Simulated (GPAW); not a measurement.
## Sr2HN (R-3m): G0W0 on several meshes in GPAW

Aim: the GW shift of Sr2HN (R-3m) against the k mesh.

Main program and level: GPAW 26.7.0; LDA and many-body steps on it, plane waves.

### Step 1. The structure

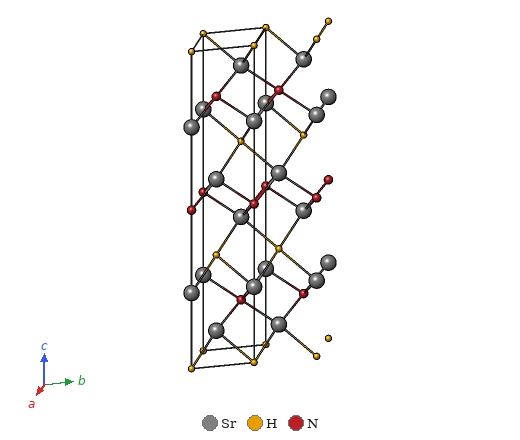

The cell as given, slightly off an axis (strontium grey, hydrogen orange, nitrogen red). 1×2×1 cells are drawn. This picture shows the conventional cell, with its axes. Bonds to atoms that aren't drawn are left out. Some periodic images of atoms are drawn too.

Coordinates:

```cif
data_structure
_symmetry_space_group_name_H-M 'R-3m:H'
_symmetry_Int_Tables_number 166
_cell_length_a 3.8135
_cell_length_b 3.8135
_cell_length_c 18.9068
_cell_angle_alpha 90.000
_cell_angle_beta 90.000
_cell_angle_gamma 120.000
_cell_volume 238.12
loop_
_atom_site_label
_atom_site_type_symbol
_atom_site_symmetry_multiplicity
_atom_site_Wyckoff_symbol
_atom_site_fract_x
_atom_site_fract_y
_atom_site_fract_z
_atom_site_occupancy
Sr1 Sr 6 c 0.00000 0.00000 0.76126 1
H1 H 3 a 0.00000 0.00000 0.00000 1
N1 N 3 b 0.66667 0.33333 0.83333 1
```

The cell and positions are those that the Materials Project relaxed with its own functionals (PBE, PBE+U or r2SCAN), kept fixed.

### Step 2. Empty states on the mesh, 4×4×4 mesh, 277 bands

This step: GPAW 26.7.0; DFT, LDA, plane waves, PAW.

The sums over transitions need many empty states on a uniform mesh; this step solves for them.

The input, run.py:

```python
import json
import numpy as np
from gpaw.mpi import world
from gpaw import GPAW

calc = GPAW('gs.gpw').fixed_density(kpts={'size': (4, 4, 4), 'gamma': True},
    parallel={'domain': 1, 'band': 1},
    txt='nscf.txt')
calc.diagonalize_full_hamiltonian(nbands=277)
calc.write('full.gpw', mode='all')
res = {}
kpts = calc.get_ibz_k_points()
res['kpts'] = kpts
res['eigenvalues'] = [calc.get_eigenvalues(kpt=k) for k in range(len(kpts))]
res['n_electrons'] = calc.get_number_of_electrons()

if world.rank == 0:
    with open('result.json', 'w') as f:
        json.dump(res, f, default=lambda x: x.tolist())
```

Started as:

```bash
> mpirun -n 4 gpaw python run.py
```

Numbers of over 12 decimals in the logs are rounded to 6 here.

Log:

```text
Diagonalizing LCAO Hamiltonian
Converting LCAO to pw mode
convergence criteria:
- Maximum integral of absolute [eigenst]ate change: 4e-08 eV^2 / valence electron
maximum number of iterations: 100

SCF iterations
|iter     |     time |      energy | eigst |  dens |
|iter:   1|  |             | +2.15 |       |
|iter:   2|  |             | +0.73 |       |
|iter:   3|  |             | -0.19 |       |
[...]
|iter:  13|  |             | -6.70 |       |
|iter:  14|  |             | -7.12 |       |
|iter:  15|  |             | -7.49c|       |
SCF steps: 15
  __  _  _
 | _ |_)|_||  |
 |__||  | ||/\| - 26.7.0

Input parameters:
  mode=PW(ecut=600.0),
  convergence={'density': 1e-06, 'bands': -3},
  gpts=array([40, 40, 40]),
  kpts=MonkhorstPack(size=(4, 4, 4), gamma=True),
  maxiter=100,
  nbands=21,
  occupations=Occupations(name='fermi-dirac', width=0.001, fixmagmom=False),
  parallel={'domain': 1, 'band': 1},
  xc=XC(name='LDA')
Matrix size: 2701x2701
# Writing to full.gpw (mode='all')
  [... matrices ...]

timing:  # [seconds]
  Total: 73.900  # ━━━━━━━━━━━━━━━━━━━━━━━━━━━━━━━━━━━━━━━━━━━━━━━━━━━━━━━━━━
```

The job ended after 85 s (4 MPI ranks of Arm Neoverse V2, shared host; peak memory 3.2 GiB).

Numbers from this step:

- gap: 1.713 eV
- k of the valence top: 0.5, 0, 0
- k of the conduction bottom: 0.5, 0, 0
- least direct gap: 1.713 eV
- k points computed: 13
- lowest point of the top converged band, above the valence top: 118.2995 eV

On this mesh the gap is 1.713 eV.

### Step 3. 4×4×4

G0W0 replaces the xc potential by the self-energy, built once from these orbitals. Only a window of levels is corrected, while the sums run over the empty bands that the input names.

This step: G0W0 on LDA, plane waves, PAW.

The input, run.py:

```python
import json
import numpy as np
from gpaw.mpi import world
from gpaw.response.g0w0 import G0W0

gw = G0W0('full.gpw',
    filename='gw',
    kpts=[0, 6],
    bands=(11, 15),
    ecut=39,
    nbands=43,
    integrate_gamma='WS',
    ppa=True)
gw.calculate()
res = {mode: {k: v for k, v in r.items() if k != 'sigma_eskwn'}
       for mode, r in gw.all_results.items()}

if world.rank == 0:
    with open('result.json', 'w') as f:
        json.dump(res, f, default=lambda x: x.tolist())
```

Started as:

```bash
> mpirun -n 4 gpaw python run.py
```

Log:

```text
Using integrator: PointIntegrator
FrequencyGridDescriptor(from 0.000+0.000j to 0.000+27.211j eV, 2 points)
Nonperiodic BCs:  [False False False]
Using integrator: PointIntegrator
FrequencyGridDescriptor(from 0.000+0.000j to 0.000+27.211j eV, 2 points)
Nonperiodic BCs:  [False False False]
  ___  _ _ _
 |   || | | |
 | | || | | |
 |__ ||_____|
 |___|

BZ k-points: Symmetries present (total): 12

  [... matrices ...]
64 k-points: 4 x 4 x 4 Monkhorst-Pack grid + [1/8,1/8,1/8]
13 k-points in the irreducible part of the Brillouin zone
       k-points in crystal coordinates                weights
   0:     0.00000000    0.00000000    0.00000000          1/64
   1:     0.25000000    0.00000000   -0.25000000          6/64
   2:     0.25000000    0.00000000    0.00000000          6/64
   3:     0.25000000    0.25000000   -0.25000000          6/64
   4:     0.25000000    0.25000000    0.00000000          6/64
   5:     0.25000000    0.25000000    0.25000000          2/64
   6:     0.50000000    0.00000000    0.00000000          3/64
   7:     0.50000000    0.25000000   -0.25000000          6/64
   8:     0.50000000    0.25000000    0.00000000         12/64
   9:     0.50000000    0.25000000    0.25000000          6/64
          ...
  12:     0.50000000    0.50000000    0.50000000          1/64

Distributing spins, k-points and bands (1 x 2 x 4) over 4 processes
Number of blocks: 1

Quasi particle states:
k-points (IBZ indices): [0, 6]
Band range: (11, 15)
  [... matrices ...]
Computational parameters:
Plane wave cut-off: 39 eV
Number of bands: 43
Coulomb cutoff: None
Broadening: 0.1 eV

fxc modes: GW
Kernel: RPA
Using Godby-Needs plasmon-pole approximation:
  Fitting energy: i*E0, E0 = 1.000 Hartree
Summing all q:

Calculating screened Coulomb potential
No Coulomb truncation
FrequencyGridDescriptor(from 0.000+0.000j to 0.000+27.211j eV, 2 points)
Removing empty qpoint cache files...

Calculating chi0 body with:
    Ground state adapter containing:
    Number of spins: 1
    Number of kpoints: 64
    Number of irreducible kpoints: 13
    Number of completely occupied states: 13
    Number of partially occupied states: 13
    Occupied states memory: 12.6953125 M / cpu

    Linear response parametrization:
    q_c: [0.0, 0.0, 0.0]
    Number of frequency points: 2
    Planewave cutoff: 39.0
    Number of bands: 43
    Number of planewaves: 37
    Broadening (eta): 1e-06
    comm.size: 4
    kncomm.size: 4
    blockcomm.size: 1

    Memory estimate of potentially large arrays:
        chi0_wGG: 0.041779 M / cpu
Integrating chi0 body.

Symmetries of q_c:
    Direct symmetries (Uq -> q): 12
    Indirect symmetries (TUq -> q): 0
In total 12 allowed symmetries.

  [... matrices ...]
13 groups of equivalent kpoints. 79.6875% reduction.

Integral kind: response function
Integrating chi0 head and wings.

Symmetries of q_c:
    Direct symmetries (Uq -> q): 12
    Indirect symmetries (TUq -> q): 0
In total 12 allowed symmetries.

  [... matrices ...]
13 groups of equivalent kpoints. 79.6875% reduction.

Integral kind: response function wings

Calculating chi0 body with:
    Ground state adapter containing:
    Number of spins: 1
    Number of kpoints: 64
    Number of irreducible kpoints: 13
    Number of completely occupied states: 13
    Number of partially occupied states: 13
    Occupied states memory: 12.6953125 M / cpu

    Linear response parametrization:
[... the further q-points ...]

Results:
f:      Occupation numbers
eps:     KS-eigenvalues [eV]
vxc:     KS vxc [eV]
exx:     Exact exchange [eV]
sigma:   Self-energies [eV]
dsigma:  Self-energy derivatives
Z:       Renormalization factors
qp:      QP-energies [eV]

k-point 0 (0): (0.000, 0.000, 0.000)                GW
band       f     eps     vxc     exx   sigma  dsigma       Z      qp
                                                                   GW
  11   1.000   4.168 -15.707 -18.784   3.604  -0.300   0.769   4.573
  12   1.000   4.168 -15.707 -18.784   3.603  -0.300   0.769   4.572
  13   0.000   8.673 -13.560  -8.679  -2.948  -0.264   0.791  10.202
  14   0.000   8.945 -11.569  -6.205  -3.629  -0.226   0.816  10.360

k-point 1 (6): (0.500, 0.000, 0.000)                GW
band       f     eps     vxc     exx   sigma  dsigma       Z      qp
                                                                   GW
  11   1.000   4.295 -15.820 -18.918   3.461  -0.294   0.773   4.576
  12   1.000   4.372 -16.227 -19.382   3.684  -0.299   0.770   4.780
  13   0.000   6.086  -9.339  -4.927  -3.270  -0.212   0.825   7.027
  14   0.000   7.167 -10.767  -5.774  -3.426  -0.216   0.822   8.455
```

Elapsed: 57 s, on 4 MPI ranks; peak memory 2.2 GiB; 3.8 min of CPU time.

Numbers from this step:

| Item | Value |
| --- | --- |
| G0W0 gap on the points computed | 2.247 eV |
| least direct G0W0 gap on the computed points | 2.247 eV |
| Z at the valence top | 0.7699 |
| Z at the conduction bottom | 0.8250 |
| starting gap on the mesh | 1.713 eV |
| k of the valence top | 0.5, 0, 0 |
| k of the conduction bottom | 0.5, 0, 0 |

The gap on the mesh goes from 1.71 eV to 2.25 eV, a correction of +0.53 eV.

### Step 4. Empty states on the mesh, 6×6×6 mesh, 53 bands

This step: DFT, LDA, plane waves, PAW.

The input, run.py:

```python
import json
import numpy as np
from gpaw.mpi import world
from gpaw import GPAW

calc = GPAW('gs.gpw').fixed_density(kpts={'size': (6, 6, 6), 'gamma': True},
    nbands=61,
    convergence={'bands': 53},
    txt='nscf.txt')
calc.write('full.gpw', mode='all')
res = {}
kpts = calc.get_ibz_k_points()
res['kpts'] = kpts
res['eigenvalues'] = [calc.get_eigenvalues(kpt=k) for k in range(len(kpts))]
res['n_electrons'] = calc.get_number_of_electrons()

if world.rank == 0:
    with open('result.json', 'w') as f:
        json.dump(res, f, default=lambda x: x.tolist())
```

Started as:

```bash
> mpirun -n 4 gpaw python run.py
```

Log:

```text
Diagonalizing LCAO Hamiltonian
Converting LCAO to pw mode
convergence criteria:
- Maximum integral of absolute [eigenst]ate change: 4e-08 eV^2 / valence electron
maximum number of iterations: 100

SCF iterations
|iter     |     time |      energy | eigst |  dens |
|iter:   1|  |             | +3.79 |       |
|iter:   2|  |             | +2.39 |       |
|iter:   3|  |             | +1.18 |       |
[...]
|iter:   9|  |             | -5.61 |       |
|iter:  10|  |             | -6.71 |       |
|iter:  11|  |             | -7.47c|       |
SCF steps: 11
  __  _  _
 | _ |_)|_||  |
 |__||  | ||/\| - 26.7.0

Input parameters:
  mode=PW(ecut=600.0),
  convergence={'bands': 53},
  gpts=array([40, 40, 40]),
  kpts=MonkhorstPack(size=(6, 6, 6), gamma=True),
  maxiter=100,
  nbands=61,
  occupations=Occupations(name='fermi-dirac', width=0.001, fixmagmom=False),
  parallel={},
  xc=XC(name='LDA')
# Writing to full.gpw (mode='all')
  [... matrices ...]

timing:  # [seconds]
  Total: 0.045  # ━━━━━━━━━━━━━━━━━━━━━━━━━━━━━━━━━━━━━━━━━━━━━━━━━━━━━━━━━━━
```

Run time: 45 s. Hardware: 4 MPI ranks; peak memory 1.1 GiB.

Numbers from this step:

| Property | Result |
| --- | --- |
| gap | 1.713 eV |
| k of the valence top | 0.5, 0, 0 |
| k of the conduction bottom | 0.5, 0, 0 |
| least direct gap | 1.713 eV |
| k points computed | 32 |
| lowest point of the top converged band, above the valence top | 28.59 eV |

On this mesh the gap is 1.713 eV.

### Step 5. 6×6×6

This step: G0W0 on LDA, plane waves, PAW.

The input, run.py:

```python
import json
import numpy as np
from gpaw.mpi import world
from gpaw.response.g0w0 import G0W0

gw = G0W0('full.gpw',
    filename='gw',
    kpts=[0, 19],
    bands=(11, 15),
    ecut=39,
    nbands=43,
    integrate_gamma='WS',
    ppa=True)
gw.calculate()
res = {mode: {k: v for k, v in r.items() if k != 'sigma_eskwn'}
       for mode, r in gw.all_results.items()}

if world.rank == 0:
    with open('result.json', 'w') as f:
        json.dump(res, f, default=lambda x: x.tolist())
```

Started as:

```bash
> mpirun -n 4 gpaw python run.py
```

Log:

```text
Using integrator: PointIntegrator
FrequencyGridDescriptor(from 0.000+0.000j to 0.000+27.211j eV, 2 points)
Nonperiodic BCs:  [False False False]
Using integrator: PointIntegrator
FrequencyGridDescriptor(from 0.000+0.000j to 0.000+27.211j eV, 2 points)
Nonperiodic BCs:  [False False False]
  ___  _ _ _
 |   || | | |
 | | || | | |
 |__ ||_____|
 |___|

BZ k-points: Symmetries present (total): 12

  [... matrices ...]
216 k-points: 6 x 6 x 6 Monkhorst-Pack grid + [1/12,1/12,1/12]
32 k-points in the irreducible part of the Brillouin zone
       k-points in crystal coordinates                weights
   0:     0.00000000    0.00000000    0.00000000          1/216
   1:     0.16666667    0.00000000   -0.16666667          6/216
   2:     0.16666667    0.00000000    0.00000000          6/216
[...]
9:     0.33333333    0.00000000    0.00000000          6/216
          ...
  31:     0.50000000    0.50000000    0.50000000          1/216

Distributing spins, k-points and bands (1 x 2 x 4) over 4 processes
Number of blocks: 1

Quasi particle states:
k-points (IBZ indices): [0, 19]
Band range: (11, 15)
  [... matrices ...]
Computational parameters:
Plane wave cut-off: 39 eV
Number of bands: 43
Coulomb cutoff: None
Broadening: 0.1 eV

fxc modes: GW
Kernel: RPA
Using Godby-Needs plasmon-pole approximation:
  Fitting energy: i*E0, E0 = 1.000 Hartree
Summing all q:

Calculating screened Coulomb potential
No Coulomb truncation
FrequencyGridDescriptor(from 0.000+0.000j to 0.000+27.211j eV, 2 points)
Removing empty qpoint cache files...

Calculating chi0 body with:
    Ground state adapter containing:
    Number of spins: 1
    Number of kpoints: 216
    Number of irreducible kpoints: 32
    Number of completely occupied states: 13
[...]
Number of frequency points: 2
    Planewave cutoff: 39.0
    Number of bands: 43
    Number of planewaves: 37
    Broadening (eta): 1e-06
    comm.size: 4
    kncomm.size: 4
    blockcomm.size: 1

    Memory estimate of potentially large arrays:
        chi0_wGG: 0.041779 M / cpu
Integrating chi0 body.

Symmetries of q_c:
    Direct symmetries (Uq -> q): 12
    Indirect symmetries (TUq -> q): 0
In total 12 allowed symmetries.

  [... matrices ...]
32 groups of equivalent kpoints. 85.185185% reduction.

Integral kind: response function
Integrating chi0 head and wings.

Symmetries of q_c:
    Direct symmetries (Uq -> q): 12
    Indirect symmetries (TUq -> q): 0
In total 12 allowed symmetries.

  [... matrices ...]
32 groups of equivalent kpoints. 85.185185% reduction.

Integral kind: response function wings

Calculating chi0 body with:
    Ground state adapter containing:
    Number of spins: 1
    Number of kpoints: 216
    Number of irreducible kpoints: 32
    Number of completely occupied states: 13
    Number of partially occupied states: 13
[... the further q-points ...]

Results:
f:      Occupation numbers
eps:     KS-eigenvalues [eV]
vxc:     KS vxc [eV]
exx:     Exact exchange [eV]
sigma:   Self-energies [eV]
dsigma:  Self-energy derivatives
Z:       Renormalization factors
qp:      QP-energies [eV]

k-point 0 (0): (0.000, 0.000, 0.000)                GW
band       f     eps     vxc     exx   sigma  dsigma       Z      qp
                                                                   GW
  11   1.000   4.168 -15.707 -18.776   3.598  -0.300   0.769   4.575
  12   1.000   4.168 -15.707 -18.776   3.598  -0.300   0.769   4.575
  13   0.000   8.673 -13.560  -8.685  -2.945  -0.262   0.793  10.203
[...]
k-point 1 (19): (0.500, 0.000, 0.000)                GW
band       f     eps     vxc     exx   sigma  dsigma       Z      qp
                                                                   GW
[...]
13   0.000   6.086  -9.339  -4.941  -3.256  -0.212   0.825   7.028
  14   0.000   7.167 -10.767  -5.772  -3.426  -0.216   0.823   8.457
```

Run time: 7 min. Hardware: 4 MPI ranks; peak memory 4.1 GiB.

This step gave:

| Item | Value |
| --- | --- |
| G0W0 gap on the points computed | 2.245 eV |
| least direct G0W0 gap on the computed points | 2.245 eV |
| Z at the valence top | 0.7698 |
| Z at the conduction bottom | 0.8253 |
| starting gap on the mesh | 1.713 eV |
| k of the valence top | 0.5, 0, 0 |
| k of the conduction bottom | 0.5, 0, 0 |

Against G0W0 in GPAW (4×4×4 mesh, 43 bands, screening to 39 eV, Godby-Needs plasmon pole), the gap moves by −0.002 eV.

### Step 6. The runs together

Times are wall times on 4 MPI ranks of Arm Neoverse V2, shared host, good to a factor of about two.

| run | mesh | bands | screening cutoff (eV) | DFT gap (eV) | gap on the mesh (eV) | direct (eV) | time |
| --- | --- | --- | --- | --- | --- | --- | --- |
| 4×4×4 | 4×4×4 | 43 | 39 | 1.713 | 2.247 | 2.247 | 57 s |
| 6×6×6 | 6×6×6 | 43 | 39 | 1.713 | 2.245 | 2.245 | 7 min |

### Step 7. What came out

```yaml
4x4x4: 2.247 eV
6x6x6: 2.245 eV
known_limits: not at the basis limit; no spin-orbit coupling
```

In words: 6×6×6: −0.002 eV against 4×4×4. Bands and cutoff are finite, so the gap is not at the basis limit. The miss can reach some tenths of an eV and take either sign; the mesh is an error of its own. These stock PAW sets were not made for GW. In the G0W0 runs levels were corrected at 2 k points alone, so a gap called «on the mesh» is the least over those, and an edge elsewhere would be missed. Mesh or cutoff lie under what a gap needs, so these runs test behaviour and cost; their gaps are not to be quoted. The many-body steps are scalar-relativistic: spin-orbit coupling is not in them.

[Paths, hosts, dates, memory and timing lines, banners, echoed tables and standing remarks are left out of the program output.]

[Logs are printed without paths, hosts, clocks, repeated set-up lines and the standing remarks that a program may print on its own settings, such as how far it seeks lower states.]

[Runs of the session that timed out or met a known fault of the program may be left out.]

[Hosts, paths, dates, database ids (printed as entryN), source tags and the programs' standing remarks are cut or masked in the printed files.]
